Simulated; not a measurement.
# Real and imaginary parts of ε for PbTe

PbTe (space group Fm3̄m, No. 225), with a = 6.462 Å. The run used r²SCAN, for independent particles, on a mesh of 10 × 10 × 10 k-points with the bands interpolated in between, with Gaussian lines of 0.17 eV full width.

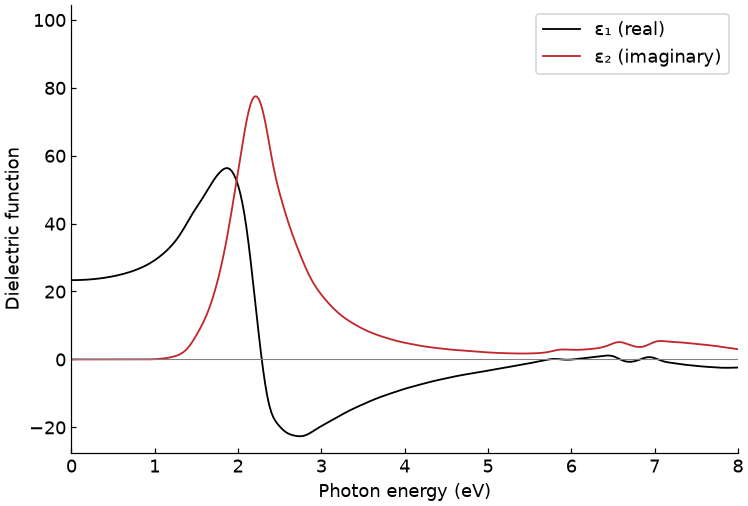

The curve of ε₁ starts from ε∞ = 23.34, which gives a refractive index of 4.83 for light well below the gap. ε₂ is largest at 2.2 eV, where it reaches 77.5. ε₁ first turns negative at 2.3 eV. The smallest vertical gap is 1.02 eV; what little ε₂ shows below it comes from the line width.

Local fields are left out. Two errors of the gap work against each other: r²SCAN as a rule makes it too small, and leaving out spin–orbit coupling, which is sizeable for Pb and Te, as a rule makes it too large.

Values given without a source come from calculations.

Run time: 19 s on 4 threads of Arm Neoverse V2, shared host (SCF, optical response and bands, r2SCAN, TePb, 2 atoms, k-mesh 6×6×6, cutoff 500 eV, dense mesh 10×10×10).
